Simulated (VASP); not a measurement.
# Gap, carriers and strain in ZnO, part 7 of 10

Aim: the gap of ZnO, the masses at its band edges and their response to strain. The start is a cell from a database of measured crystal structures.

VASP 6.6.1, plane waves and PAW; the level of theory is named at each step.

So far, least gap on mesh and path (eV): step 3 (bands on a dense mesh, PBE) 0.787; step 5 (bands with spin-orbit coupling, PBE, spin-orbit coupling) 0.770; step 8 (bands on the mesh of the strain series, PBE) 0.787; step 10 (bands of the strained cell, strain hydrostatic -0.5 %, PBE) 0.809; step 12 (bands of the strained cell, strain hydrostatic 0.5 %, PBE) 0.765.

## (13) Strained cell, atoms relaxed, strain along x -0.5 %

Level of this step: PBE; plane waves and PAW (Zn, O) (VASP).

File INCAR:

```
SYSTEM = ZnO
PREC = Accurate
ENCUT = 520
EDIFF = 1E-06
NELM = 100
ISMEAR = 0
SIGMA = 0.02
LREAL = .FALSE.
ALGO = Normal
GGA = PE
NBANDS = 24
LORBIT = 11
LWAVE = .FALSE.
LCHARG = .FALSE.
KPAR = 4
IBRION = 2
NSW = 30
ISIF = 2
EDIFFG = -0.003
```

File POSCAR:

```
ZnO
1.0
    3.2330614600      0.0000000000      0.0000000000
   -1.6165307300      2.8139830000      0.0000000000
    0.0000000000      0.0000000000      5.2057090000
Zn O
2 2
Direct
    0.3333330000      0.6666670000      0.4989739082
    0.6666670000      0.3333330000      0.9989739082
    0.6666670000      0.3333330000      0.3800360918
    0.3333330000      0.6666670000      0.8800360918
```

File KPOINTS:

```
Automatic mesh
0
Gamma
10 10 6
0 0 0
```

PAW data sets: Zn and O (PBE family, release 64).

Command:

```sh
> mpirun -np 4 vasp_std
```

The log of the run:

```text
[... set-up lines as in an earlier step ...]
 entering main loop
       N       E                     dE             d eps       ncg     rms          rms(c)
DAV:   1     0.287056538924E+03    0.28706E+03   -0.18680E+04  5992   0.220E+03
DAV:   2     0.710710946355E+01   -0.27995E+03   -0.26592E+03  6464   0.426E+02
DAV:   3    -0.206267188683E+02   -0.27734E+02   -0.27525E+02  6848   0.141E+02
DAV:   4    -0.210529670329E+02   -0.42625E+00   -0.42602E+00  6832   0.185E+01
[...]
DAV:  12    -0.178087564905E+02   -0.56337E-04   -0.81519E-05  7008   0.118E-01    0.308E-02
DAV:  13    -0.178087518315E+02    0.46591E-05   -0.22413E-05  7992   0.100E-01    0.107E-02
DAV:  14    -0.178087511314E+02    0.70005E-06   -0.93692E-06  6880   0.377E-02
   1 F= -.17808751E+02 E0= -.17808751E+02  d E =-.178088E+02
[...]
2 F= -.17809047E+02 E0= -.17809047E+02  d E =-.295961E-03
[...]
3 F= -.17809060E+02 E0= -.17809060E+02  d E =-.308789E-03
[...]
4 F= -.17809060E+02 E0= -.17809060E+02  d E =-.308457E-03
[...]
5 F= -.17809062E+02 E0= -.17809062E+02  d E =-.277471E-05
 trial-energy change:   -0.000003  1 .order   -0.000003   -0.000004   -0.000001
 step:   1.4260(harm=  1.4260)  dis= 0.00029  next Energy=   -17.809063 (dE=-0.295E-05)
 reached required accuracy - stopping structural energy minimisation
```

It took 48 s on 4 MPI ranks of Intel Xeon Platinum 8259CL at 2.50GHz (Skylake/Cascade Lake), shared host; peak memory 0.96 GiB; 3.2 min of CPU time.

Parts of OUTCAR (step 13):

```text
  Total        2.0189258      1.9199971      2.0995567      0.0000000      0.0000000      0.0000000
  in kB       68.2991994     64.9524934     71.0269025      0.0000000      0.0000000      0.0000000
  external PRESSURE =      68.0928651 kB  Pullay stress =       0.0000000 kB

 POSITION                                       TOTAL-FORCE (eV/Angst)
 -----------------------------------------------------------------------------------
     -0.00000      1.87838      2.59933        -0.000000     -0.002256      0.000457
      1.61653      0.93560      5.20218         0.000000      0.002256      0.000457
      1.61653      0.93524      1.97654         0.000000      0.000973     -0.000457
     -0.00000      1.87875      4.57940         0.000000     -0.000973     -0.000457
 -----------------------------------------------------------------------------------
    total drift:                                0.000000      0.000001     -0.002416

  FREE ENERGIE OF THE ION-ELECTRON SYSTEM (eV)
  ---------------------------------------------------
  free  energy   TOTEN  =       -17.8090623627 eV

  energy  without entropy=      -17.8090623627  energy(sigma->0) =      -17.80906236

[... 1 part as in an earlier step ...]

[... 3 further parts left out ...]
[key lines of the parts left out:]
E-fermi :   1.3619
```

The run keeps the 4 symmetry operations of its start, so it cannot find a distortion of lower symmetry.

Hardly anything moved in the relaxation; the energy changed by under 0.2 meV an atom.

## (14) Bands of the strained cell, strain along x -0.5 %

INCAR: that of step 13 with these lines changed.

```diff
@@ -10,3 +10,3 @@
 GGA = PE
-NBANDS = 24
+NBANDS = 32
 LORBIT = 11
@@ -15,5 +15,2 @@
 KPAR = 4
-IBRION = 2
-NSW = 30
 ISIF = 2
-EDIFFG = -0.003
```

File POSCAR:

```
ZnO
1.0
    3.2330614600      0.0000000000      0.0000000000
   -1.6165307300      2.8139830000      0.0000000000
    0.0000000000      0.0000000000      5.2057090000
Zn O
2 2
Direct
    0.3337585944      0.6675181888      0.4993220824
    0.6662414056      0.3324818112      0.9993220824
    0.6661769992      0.3323529985      0.3796879176
    0.3338230008      0.6676470015      0.8796879176
```

KPOINTS is that of step 13.

File KPOINTS_OPT:

```
Line mode
16
Line-mode
Reciprocal
  0.00000000   0.00000000   0.00000000 GAMMA
 -0.66500420   0.33250210   0.00000000 X

 -0.66500420   0.33250210   0.00000000 X
 -0.50000000   0.00000000   0.00000000 S

 -0.50000000   0.00000000   0.00000000 S
 -0.50000000   0.00000000   0.50000000 R

 -0.50000000   0.00000000   0.50000000 R
 -0.66500420   0.33250210   0.50000000 A

 -0.66500420   0.33250210   0.50000000 A
  0.00000000   0.00000000   0.50000000 Z

  0.00000000   0.00000000   0.50000000 Z
  0.00000000   0.00000000   0.00000000 GAMMA

  0.00000000   0.00000000   0.00000000 GAMMA
  0.00000000  -0.50000000   0.00000000 Y

  0.00000000  -0.50000000   0.00000000 Y
 -0.33499580  -0.33250210   0.00000000 X1

 -0.33499580  -0.33250210   0.00000000 X1
 -0.33499580  -0.33250210   0.50000000 A1

 -0.33499580  -0.33250210   0.50000000 A1
  0.00000000  -0.50000000   0.50000000 T

  0.00000000  -0.50000000   0.50000000 T
  0.00000000  -0.50000000   0.00000000 Y

  0.00000000   0.00000000   0.50000000 Z
  0.00000000  -0.50000000   0.50000000 T
```

Command:

```sh
> mpirun -np 4 vasp_std
```

The log of the run:

```text
[... set-up lines as in an earlier step ...]
 entering main loop
       N       E                     dE             d eps       ncg     rms          rms(c)
DAV:   1     0.310263356991E+03    0.31026E+03   -0.17008E+04  8288   0.165E+03
DAV:   2     0.139279027347E+02   -0.29634E+03   -0.26854E+03  7976   0.384E+02
DAV:   3    -0.204236393158E+02   -0.34352E+02   -0.33812E+02  9464   0.122E+02
DAV:   4    -0.210533817349E+02   -0.62974E+00   -0.62924E+00  8736   0.173E+01
[...]
DAV:  13    -0.178090640555E+02   -0.40937E-05   -0.28494E-05  9232   0.953E-02    0.126E-02
DAV:  14    -0.178090626202E+02    0.14353E-05   -0.10170E-05  9368   0.238E-02    0.145E-03
DAV:  15    -0.178090624672E+02    0.15298E-06   -0.42979E-07  5176   0.461E-03
   1 F= -.17809062E+02 E0= -.17809062E+02  d E =-.854412E-31
 Start KPOINTS_OPT (optional k-point list driver)
k-point batch [1-124\192]
       N       E                     dE             ncg
DAV:   1     0.209844914829E+05   -0.10665E+06     8264
DAV:   2    -0.144863923017E+05   -0.35471E+05     7968
DAV:   3    -0.184565576809E+05   -0.39702E+04     9480
DAV:   4    -0.185306682020E+05   -0.74111E+02     8640
DAV:   5    -0.185309104625E+05   -0.24226E+00     9464
DAV:   6    -0.185309118310E+05   -0.13685E-02     8640
DAV:   7    -0.185309118422E+05   -0.11248E-04     8304
DAV:   8    -0.185309118425E+05   -0.23118E-06     5808
k-point batch [125-192\192]
       N       E                     dE             ncg
DAV:   1     0.517908090908E+05   -0.78269E+05     4536
DAV:   2     0.322699685070E+05   -0.19521E+05     4408
DAV:   3     0.300880206543E+05   -0.21819E+04     5264
DAV:   4     0.300474512009E+05   -0.40569E+02     4720
DAV:   5     0.300473206918E+05   -0.13051E+00     5120
DAV:   6     0.300473199446E+05   -0.74724E-03     4752
DAV:   7     0.300473199384E+05   -0.61743E-05     4480
DAV:   8     0.300473199383E+05   -0.12543E-06     3080
```

The job ended after 51 s (4 MPI ranks; peak memory 1.4 GiB).

OUTCAR, selected parts (step 14):

```text
  Total        2.0150718      1.9160655      2.0961009      0.0000000      0.0000000      0.0000000
  in kB       68.1688212     64.8194907     70.9099951      0.0000000      0.0000000      0.0000000
  external PRESSURE =      67.9661024 kB  Pullay stress =       0.0000000 kB

 POSITION                                       TOTAL-FORCE (eV/Angst)
 -----------------------------------------------------------------------------------
     -0.00000      1.87838      2.59933        -0.000000     -0.002294      0.000378
      1.61653      0.93560      5.20218         0.000000      0.002294      0.000378
      1.61653      0.93524      1.97654         0.000000      0.000914     -0.000378
     -0.00000      1.87875      4.57940        -0.000000     -0.000914     -0.000378
 -----------------------------------------------------------------------------------
    total drift:                                0.000000      0.000001     -0.001884

  FREE ENERGIE OF THE ION-ELECTRON SYSTEM (eV)
  ---------------------------------------------------
  free  energy   TOTEN  =       -17.8090624672 eV

  energy  without entropy=      -17.8090624672  energy(sigma->0) =      -17.80906247

[... 1 part as in an earlier step ...]

[... 2 further parts left out ...]
[key lines of the parts left out:]
E-fermi :   1.4144
```

The run ends at a pressure of 6.80 GPa, with forces up to 0.0023 eV/Å.

## (15) Strained cell, atoms relaxed, strain along x 0.5 %

INCAR: that of step 14 with these lines changed.

```diff
@@ -10,3 +10,3 @@
 GGA = PE
-NBANDS = 32
+NBANDS = 24
 LORBIT = 11
@@ -15,2 +15,5 @@
 KPAR = 4
+IBRION = 2
+NSW = 30
 ISIF = 2
+EDIFFG = -0.003
```

File POSCAR:

```
ZnO
1.0
    3.2655545400      0.0000000000      0.0000000000
   -1.6327772700      2.8139830000      0.0000000000
    0.0000000000      0.0000000000      5.2057090000
Zn O
2 2
Direct
    0.3333330000      0.6666670000      0.4989739082
    0.6666670000      0.3333330000      0.9989739082
    0.6666670000      0.3333330000      0.3800360918
    0.3333330000      0.6666670000      0.8800360918
```

KPOINTS is that of step 14.

Command:

```sh
> mpirun -np 4 vasp_std
```

The log of the run:

```text
[... set-up lines as in an earlier step ...]
 entering main loop
       N       E                     dE             d eps       ncg     rms          rms(c)
DAV:   1     0.283237707156E+03    0.28324E+03   -0.18611E+04  6024   0.218E+03
DAV:   2     0.679341047868E+01   -0.27644E+03   -0.26216E+03  6480   0.422E+02
DAV:   3    -0.206481804840E+02   -0.27442E+02   -0.27230E+02  6872   0.140E+02
DAV:   4    -0.210695475559E+02   -0.42137E+00   -0.42116E+00  6840   0.183E+01
[...]
DAV:  13    -0.178264420456E+02    0.33906E-05   -0.19104E-05  7688   0.883E-02    0.113E-02
DAV:  14    -0.178264409489E+02    0.10967E-05   -0.85245E-06  7016   0.362E-02    0.419E-03
DAV:  15    -0.178264404501E+02    0.49877E-06   -0.11853E-06  3880   0.112E-02
   1 F= -.17826440E+02 E0= -.17826440E+02  d E =-.178264E+02
[...]
2 F= -.17826702E+02 E0= -.17826702E+02  d E =-.262023E-03
[...]
3 F= -.17826718E+02 E0= -.17826718E+02  d E =-.277480E-03
[...]
4 F= -.17826718E+02 E0= -.17826718E+02  d E =-.277112E-03
[...]
5 F= -.17826720E+02 E0= -.17826720E+02  d E =-.233198E-05
 trial-energy change:   -0.000002  1 .order   -0.000002   -0.000004   -0.000001
 step:   1.5162(harm=  1.5162)  dis= 0.00028  next Energy=   -17.826720 (dE=-0.260E-05)
 reached required accuracy - stopping structural energy minimisation
```

The job ended after 47 s (4 MPI ranks; peak memory 1 GiB).

From OUTCAR (step 15):

```text
  Total        1.4199692      1.5229309      1.7569914      0.0000000      0.0000000      0.0000000
  in kB       47.5588359     51.0073189     58.8466729      0.0000000      0.0000000      0.0000000
  external PRESSURE =      52.4709426 kB  Pullay stress =       0.0000000 kB

 POSITION                                       TOTAL-FORCE (eV/Angst)
 -----------------------------------------------------------------------------------
     -0.00000      1.87364      2.59585        -0.000000      0.002169     -0.000591
      1.63278      0.94034      5.19870         0.000000     -0.002169     -0.000591
      1.63278      0.94074      1.98002         0.000000     -0.000704      0.000591
     -0.00000      1.87325      4.58288        -0.000000      0.000704      0.000591
 -----------------------------------------------------------------------------------
    total drift:                                0.000000      0.000000     -0.002561

  FREE ENERGIE OF THE ION-ELECTRON SYSTEM (eV)
  ---------------------------------------------------
  free  energy   TOTEN  =       -17.8267198943 eV

  energy  without entropy=      -17.8267198943  energy(sigma->0) =      -17.82671989

[... 2 parts as in an earlier step ...]

[... 2 further parts left out ...]
[key lines of the parts left out:]
E-fermi :   1.2888
```

No atom moved by 0.005 Å in the relaxation.

## (16) Bands of the strained cell, strain along x 0.5 %

INCAR: that of step 15 with these lines changed.

```diff
@@ -10,3 +10,3 @@
 GGA = PE
-NBANDS = 24
+NBANDS = 32
 LORBIT = 11
@@ -15,5 +15,2 @@
 KPAR = 4
-IBRION = 2
-NSW = 30
 ISIF = 2
-EDIFFG = -0.003
```

File POSCAR:

```
ZnO
1.0
    3.2655545400      0.0000000000      0.0000000000
   -1.6327772700      2.8139830000      0.0000000000
    0.0000000000      0.0000000000      5.2057090000
Zn O
2 2
Direct
    0.3329152138      0.6658314276      0.4986536721
    0.6670847862      0.3341685724      0.9986536721
    0.6671544561      0.3343079123      0.3803563279
    0.3328455439      0.6656920877      0.8803563279
```

KPOINTS is that of step 15.

File KPOINTS_OPT:

```
Line mode
16
Line-mode
Reciprocal
  0.00000000   0.00000000   0.00000000 GAMMA
  0.66833753  -0.33416877   0.00000000 X

  0.66833753  -0.33416877   0.00000000 X
  0.50000000   0.00000000   0.00000000 S

  0.50000000   0.00000000   0.00000000 S
  0.50000000   0.00000000   0.50000000 R

  0.50000000   0.00000000   0.50000000 R
  0.66833753  -0.33416877   0.50000000 A

  0.66833753  -0.33416877   0.50000000 A
  0.00000000   0.00000000   0.50000000 Z

  0.00000000   0.00000000   0.50000000 Z
  0.00000000   0.00000000   0.00000000 GAMMA

  0.00000000   0.00000000   0.00000000 GAMMA
  0.00000000   0.50000000   0.00000000 Y

  0.00000000   0.50000000   0.00000000 Y
  0.33166247   0.33416877   0.00000000 X1

  0.33166247   0.33416877   0.00000000 X1
  0.33166247   0.33416877   0.50000000 A1

  0.33166247   0.33416877   0.50000000 A1
  0.00000000   0.50000000   0.50000000 T

  0.00000000   0.50000000   0.50000000 T
  0.00000000   0.50000000   0.00000000 Y

  0.00000000   0.00000000   0.50000000 Z
  0.00000000   0.50000000   0.50000000 T
```

Command:

```sh
> mpirun -np 4 vasp_std
```

The log of the run:

```text
[... set-up lines as in an earlier step ...]
 entering main loop
       N       E                     dE             d eps       ncg     rms          rms(c)
DAV:   1     0.306348257972E+03    0.30635E+03   -0.16987E+04  8320   0.164E+03
DAV:   2     0.132345379747E+02   -0.29311E+03   -0.26567E+03  8000   0.380E+02
DAV:   3    -0.204587470708E+02   -0.33693E+02   -0.33187E+02  9456   0.121E+02
DAV:   4    -0.210698868097E+02   -0.61114E+00   -0.61066E+00  8656   0.171E+01
[...]
DAV:  13    -0.178267214688E+02   -0.46412E-05   -0.29541E-05  9104   0.959E-02    0.126E-02
DAV:  14    -0.178267201272E+02    0.13416E-05   -0.10564E-05  9312   0.240E-02    0.147E-03
DAV:  15    -0.178267199778E+02    0.14940E-06   -0.41102E-07  5360   0.450E-03
   1 F= -.17826720E+02 E0= -.17826720E+02  d E =-.581813E-24
 Start KPOINTS_OPT (optional k-point list driver)
k-point batch [1-124\192]
       N       E                     dE             ncg
DAV:   1     0.206110767318E+05   -0.10935E+06     8368
DAV:   2    -0.147602036514E+05   -0.35371E+05     8008
DAV:   3    -0.187122629753E+05   -0.39521E+04     9536
DAV:   4    -0.187866734025E+05   -0.74410E+02     8560
DAV:   5    -0.187869160296E+05   -0.24263E+00     9488
DAV:   6    -0.187869173677E+05   -0.13381E-02     8496
DAV:   7    -0.187869173785E+05   -0.10755E-04     8312
DAV:   8    -0.187869173787E+05   -0.24500E-06     5664
k-point batch [125-192\192]
       N       E                     dE             ncg
DAV:   1     0.530478324944E+05   -0.78634E+05     4560
DAV:   2     0.335276377375E+05   -0.19520E+05     4416
DAV:   3     0.313215013481E+05   -0.22061E+04     5248
DAV:   4     0.312804729555E+05   -0.41028E+02     4624
DAV:   5     0.312803402142E+05   -0.13274E+00     5208
DAV:   6     0.312803394554E+05   -0.75879E-03     4632
DAV:   7     0.312803394491E+05   -0.62703E-05     4592
DAV:   8     0.312803394490E+05   -0.12352E-06     3032
```

The job ended after 51 s (4 MPI ranks; peak memory 1.5 GiB; 3.3 min of CPU time).

OUTCAR, selected parts (step 16):

```text
  Total        1.4145990      1.5175110      1.7513797      0.0000000      0.0000000      0.0000000
  in kB       47.3789732     50.8257897     58.6587221      0.0000000      0.0000000      0.0000000
  external PRESSURE =      52.2878283 kB  Pullay stress =       0.0000000 kB

 POSITION                                       TOTAL-FORCE (eV/Angst)
 -----------------------------------------------------------------------------------
     -0.00000      1.87364      2.59585        -0.000000      0.002205     -0.000505
      1.63278      0.94034      5.19870         0.000000     -0.002205     -0.000505
      1.63278      0.94074      1.98002        -0.000000     -0.000669      0.000505
     -0.00000      1.87325      4.58288         0.000000      0.000669      0.000505
 -----------------------------------------------------------------------------------
    total drift:                                0.000000      0.000000     -0.003091

  FREE ENERGIE OF THE ION-ELECTRON SYSTEM (eV)
  ---------------------------------------------------
  free  energy   TOTEN  =       -17.8267199778 eV

  energy  without entropy=      -17.8267199778  energy(sigma->0) =      -17.82671998

[... 2 parts as in an earlier step ...]

[... 1 further part left out ...]
[key lines of the parts left out:]
E-fermi :   1.2984
```

The electronic bands at the labelled points (eV, zero at the valence-band top; v1 is the highest filled band, c1 the lowest empty one):

```tsv
point	v4	v3	v2	v1	c1	c2	c3
Γ	-0.78	-0.09	-0.01	0.00	0.78	5.16	8.25
X	-3.51	-1.91	-1.89	-1.75	7.63	7.65	7.74
S	-2.81	-2.26	-1.27	-0.85	5.75	6.85	7.64
R	-1.51	-1.51	-1.34	-1.34	5.71	5.71	8.38
A	-2.70	-2.70	-1.21	-1.21	7.97	7.97	8.02
Z	-0.41	-0.41	-0.39	-0.39	3.44	3.44	10.08
Γ	-0.78	-0.09	-0.01	0.00	0.78	5.16	8.25
Y	-2.80	-2.29	-1.25	-0.86	5.73	6.83	7.63
X1	-3.51	-1.91	-1.89	-1.75	7.63	7.65	7.74
A1	-2.70	-2.70	-1.21	-1.21	7.97	7.97	8.02
T	-1.53	-1.53	-1.33	-1.33	5.70	5.70	8.40
Y	-2.80	-2.29	-1.25	-0.86	5.73	6.83	7.63
jump to Z	-0.41	-0.41	-0.39	-0.39	3.44	3.44	10.08
T	-1.53	-1.53	-1.33	-1.33	5.70	5.70	8.40
```

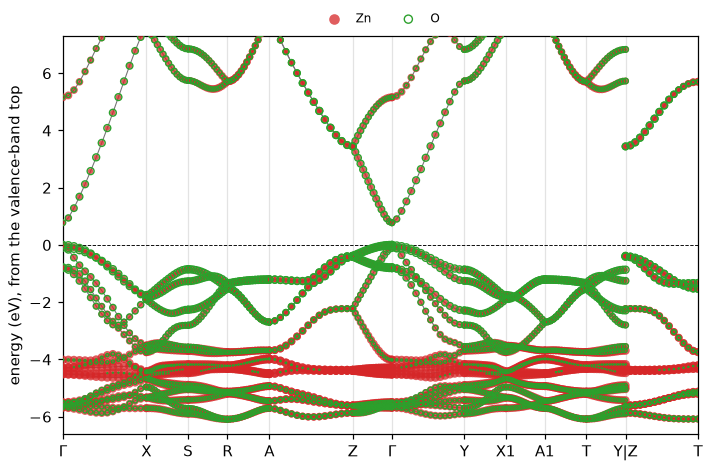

Electronic bands along the path; dots are coloured as in the legend, and their area grows with the weight.

Between step 8 and this run (strain along x 0.5 %) the value for the least gap on mesh and path moves from 0.787 eV to 0.777 eV.

[end of part 7 of 10]

[Lines on the potential files, build, host, timing and source positions are cut from VASP's logs without a mark.]

[Logs are printed without paths, hosts, clocks, repeated set-up lines and the standing remarks that a program may print on its own settings, such as how far it seeks lower states.]

[Hosts, paths, dates, database ids (printed as entryN), source tags and the programs' standing remarks are cut or masked in the printed files.]

[In band tables of VASP the shares of atoms and orbitals are scaled to a sum of 1 inside the atoms' spheres.]
